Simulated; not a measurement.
# C2H (doublet): correlated methods under varied settings at distance C1–C2 = 3.181 Å

What do other methods and options give for C2H (doublet) at this geometry, and how long do they take?

The runs use an electronic-structure code, Gaussian basis; the settings change from run to run.

31 further runs of the same task are left out: 5 for a known fault of the program, 22 that didn't finish, 4 set aside as unsound or not needed. Runs told in other sessions of the task aren't counted.

**1. The system**

The geometry derives from a PBE0/def2-TZVP stationary point (not a proven minimum). One bond is set to the value named and the two fragments are kept rigid.

3 atoms, charge 0, spin multiplicity 2.

Atoms are counted from 1 here; the program's logs count them from 0.

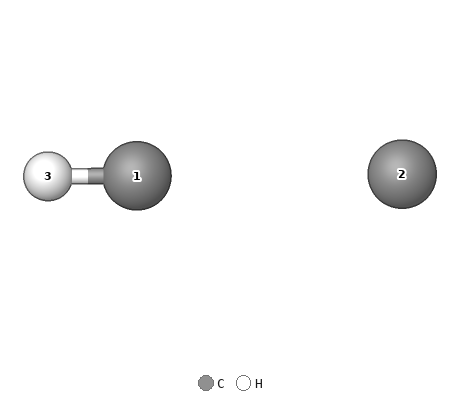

The structure; carbon grey, hydrogen white; atoms are numbered from 1 in the order of the file.

**2. MP2 on ROHF/6-31G**

Input file in.yaml:

```yaml
crystal:
  periodic: [false, false, false]
  atoms:
    - {symbol: C, position_ang: [0.000000, 0.000000, 0.704994]}
    - {symbol: C, position_ang: [0.000000, 0.000000, -2.476006]}
    - {symbol: H, position_ang: [0.000000, 0.000000, 1.771011]}
basis:
  gaussian: {orbitals: 6-31G}
magnetization: {spin_polarized: false, initial_magnetization: 1}
correlation: {method: mp2, electrons: outside_noble_gas}
```

On the command line:

```console
> dft run in.yaml --threads 1 --pin off --events-out ev --progress --plain --max-ram 2393MiB
```

Log:

```text
Functional definition: HF
  name "HF"
  cite "Fock, Z. Phys. 61, 126 (1930) doi:10.1007/BF01340294"
  parent pbe
  exchange = exact_x
  correlation = 0
286 factors; integrals over basis functions are off by at most 3.1e-4 eV
mean field evaluation 1: about -2034.9978 eV, gradient 4.7e1 eV
mean field evaluation 2: about -2034.9979 eV, gradient 4.7e1 eV
mean field evaluation 4: about -1989.9270 eV, gradient 1.0e2 eV
mean field evaluation 8: about -2063.0823 eV, gradient 7.6e0 eV
mean field evaluation 16: about -2054.7306 eV, gradient 2.2e1 eV
mean field evaluation 32: about -2063.7415 eV, gradient 9.4e-1 eV
mean field evaluation 64: about -2063.3624 eV, gradient 2.7e-1 eV
mean field evaluation 96: about -2063.7187 eV, gradient 3.9e-1 eV
mean field evaluation 128: about -2060.1615 eV, gradient 8.1e0 eV
mean field evaluation 160: about -2034.9981 eV, gradient 4.7e1 eV
mean field -2063.74924109 eV, -75.8413857505 hartree, gradient 1.6e-6 eV, S^2 0.750000; 16 other end points of the search recorded, 0 dependent functions left out
mean field evaluation 192: about -2063.7821 eV, gradient 3.6e-2 eV
mean field evaluation 224: about -2065.2943 eV, gradient 7.1e-2 eV
unrestricted determinant -2065.43406415 eV, -75.9033018561 hartree, S^2 2.0510
2 core orbitals not correlated: weight in the atoms' cores, before any rotation towards them, 1.000 or more for the frozen orbitals, at most 0.000 for the correlated occupied ones
reference -2063.74924109 eV, -75.8413857505 hartree; 5, 4 occupied and 13, 14 virtual orbitals, 286 factors
second order -2.23534491 eV of doubles, -0.01802283 eV of singles
Total energy: -2066.00260883 eV, -75.9241954876 hartree
```

Wall time 0.45 s (1 thread of Arm Neoverse V1, shared host).

**3. BCCD on ROHF/6-31G**

Edit in.yaml of step 2 so:

```diff
@@ -9,2 +9,3 @@
 magnetization: {spin_polarized: false, initial_magnetization: 1}
-correlation: {method: mp2, electrons: outside_noble_gas}
+correlation: {method: bccd, electrons: outside_noble_gas}
+scf: {lower_state_search: full}
```

Launched as before.

Log (excerpt; [...] marks lines left out):

```text
Functional definition: HF
  name "HF"
  cite "Fock, Z. Phys. 61, 126 (1930) doi:10.1007/BF01340294"
  parent pbe
[...]
286 factors; integrals over basis functions are off by at most 3.1e-4 eV
[...]
mean field -2063.74924109 eV, -75.8413857505 hartree, gradient 1.6e-6 eV, S^2 0.750000; 25 other end points of the search recorded, 0 dependent functions left out
[...]
determinant -2063.74924109 eV, -75.8413857505 hartree, with singles and doubles -2067.15756052 eV, -75.9666391793 hartree
determinant -2063.71908204 eV, -75.8402774260 hartree, with singles and doubles -2067.12958439 eV, -75.9656110754 hartree
determinant -2063.32893138 eV, -75.8259396538 hartree, with singles and doubles -2066.77313437 eV, -75.9525117788 hartree
determinant -2060.82957633 eV, -75.7340900497 hartree, with singles and doubles -2067.32266073 eV, -75.9727065001 hartree
[...]
determinant -2060.82957633 eV, -75.7340900497 hartree, with singles and doubles -2068.91562165 eV, -76.0312467341 hartree
determinant -2060.59248155 eV, -75.7253769771 hartree, with singles and doubles -2068.71778978 eV, -76.0239765472 hartree
determinant -2054.33819032 eV, -75.4955360139 hartree, with singles and doubles -2068.81216862 eV, -76.0274449055 hartree
unrestricted determinant -2066.71120938 eV, -75.9502360776 hartree, S^2 2.7353
2 core orbitals not correlated: weight in the atoms' cores, before any rotation towards them, 1.000 or more for the frozen orbitals, at most 0.000 for the correlated occupied ones
reference -2060.82957633 eV, -75.7340900497 hartree; 5, 4 occupied and 13, 14 virtual orbitals, 286 factors
second order -5.64616864 eV of doubles, -0.02139788 eV of singles
cycle   1  -8.37882665 eV  change   -2.9e-1 eV  update   5.5e-2
[...]
cycle  25  -8.09829425 eV  change   -4.6e-6 eV  update   2.5e-6
WARN: these amplitudes may be one of several solutions (largest doubles amplitude 0.12, level shift 10.12 eV)
Total energy: -2068.92787058 eV, -76.0316968743 hartree
```

Wall time 6 s (1 thread of Arm Neoverse V1, shared host).

From the report: correlation -8.0983 eV; largest double amplitude 0.12. The report flags that the cluster equations may have other roots.

**4. NEVPT2(5,5)/def2-mTZVP**

Edit in.yaml of step 3 so:

```diff
@@ -7,5 +7,4 @@
 basis:
-  gaussian: {orbitals: 6-31G}
+  gaussian: {orbitals: def2-mTZVP}
 magnetization: {spin_polarized: false, initial_magnetization: 1}
-correlation: {method: bccd, electrons: outside_noble_gas}
-scf: {lower_state_search: full}
+correlation: {method: sc_nevpt2, electrons: valence, active_space: {window: {electrons: 5, orbitals: 5}}}
```

Same command.

Log (excerpt; [...] marks lines left out):

```text
Functional definition: HF
  name "HF"
  cite "Fock, Z. Phys. 61, 126 (1930) doi:10.1007/BF01340294"
  parent pbe
[...]
383 factors; integrals over basis functions are off by at most 1.3e-3 eV
[...]
mean field -2064.77953594 eV, -75.8792483879 hartree, gradient 2.0e-6 eV, S^2 0.750000; 15 other end points of the search recorded, 0 dependent functions left out
reference -2064.77953594 eV, -75.8792483879 hartree; 7, 6 occupied and 34, 35 virtual orbitals, 383 factors
state -2067.63172697 eV, -75.9840644751 hartree
state -2067.63172697 eV, -75.9840644751 hartree; corrected -2071.04499523 eV, -76.1094997699 hartree
state -2067.57843131 eV, -75.9821058955 hartree
state -2067.57843131 eV, -75.9821058955 hartree; corrected -2071.07769152 eV, -76.1107013366 hartree
state -2067.57843131 eV, -75.9821058955 hartree; corrected -2071.07769152 eV, -76.1107013366 hartree
WARN: the results are in doubt because another end's mean lies 0.053 eV lower, and its corrected mean 0.033 eV higher
Total energy: -2071.07769152 eV, -76.1107013366 hartree
In doubt: another end's mean lies 0.053 eV lower, and its corrected mean 0.033 eV higher
```

It took 2.5 s on 1 thread of Arm Neoverse V1, shared host.

From the report: 28 determinants; active occupations 1.95, 1.06, 1.00, 0.94, 0.05. Mind the lines of doubt at the end of the log.

**5. CISD/def2-SVP**

Input file in.yaml:

```yaml
crystal:
  periodic: [false, false, false]
  atoms:
    - {symbol: C, position_ang: [0.000000, 0.000000, 0.704994]}
    - {symbol: C, position_ang: [0.000000, 0.000000, -2.476006]}
    - {symbol: H, position_ang: [0.000000, 0.000000, 1.771011]}
basis:
  gaussian: {orbitals: def2-SVP}
magnetization: {spin_polarized: false, initial_magnetization: 1}
correlation: {active_space: {ras: {orbitals: [6, 1, 26], electrons: 13, max_holes: 2, max_particles: 2}, fixed_orbitals: true}}
output: {forces: true}
```

Launched as before.

Log (excerpt; [...] marks lines left out):

```text
Functional definition: HF
  name "HF"
  cite "Fock, Z. Phys. 61, 126 (1930) doi:10.1007/BF01340294"
  parent pbe
[...]
347 factors; integrals over basis functions are off by at most 5.2e-4 eV
[...]
mean field -2062.28172495 eV, -75.7874555270 hartree, gradient 3.0e-6 eV, S^2 0.750000; 16 other end points of the search recorded, 0 dependent functions left out
reference -2062.28172495 eV, -75.7874555270 hartree; 7, 6 occupied and 26, 27 virtual orbitals, 347 factors
state -2067.35064969 eV, -75.9737350754 hartree
[...]
Total energy: -2067.35064969 eV, -75.9737350754 hartree
Atom 0 at     0.000000     0.000000     0.704994 Å, force     0.000000    -0.000000    -2.215114 eV/Å
Atom 1 at     0.000000     0.000000    -2.476006 Å, force    -0.000000    -0.000000     0.183796 eV/Å
Atom 2 at     0.000000     0.000000     1.771011 Å, force    -0.000000     0.000000     2.031318 eV/Å
Dipole moment:     0.000000    -0.000000     0.409742 e Å
```

It took 4.8 s on 1 thread of Arm Neoverse V1, shared host.

From the report: 18,473 determinants.

**6. The runs in one table**

Where basis and cores are those of an earlier FCI/6-31G run (-2068.9886 eV), and the records show the same count of frozen orbitals and kind of state, the miss against it is given; a blank cell means that this couldn't be shown. † marks a result that the program doubts.

```tsv
level	correlated	functions	energy (eV)	from FCI (meV)	time
MP2 on ROHF/6-31G	outside noble gas	20	-2066.0026	2986.0	0.45 s
BCCD on ROHF/6-31G †	outside noble gas	20	-2068.9279	60.7	6 s
NEVPT2(5,5)/def2-mTZVP †	valence	41	-2071.0777		2.5 s
CISD/def2-SVP	all	33	-2067.3506		4.8 s
```

**7. Results**

| quantity | value |
| --- | --- |
| runs | 4 |
| quickest | MP2 on ROHF/6-31G, 0.45 s |
| slowest | BCCD on ROHF/6-31G †, 6 s |

Total energies in different bases, with other cores or another treatment of relativity can't be set against each other. BCCD on ROHF/6-31G † took 13 times as long as MP2 on ROHF/6-31G; the jobs differ in more than the method. Among the correlated runs with a miss given, it spans +61 to +2986 meV.
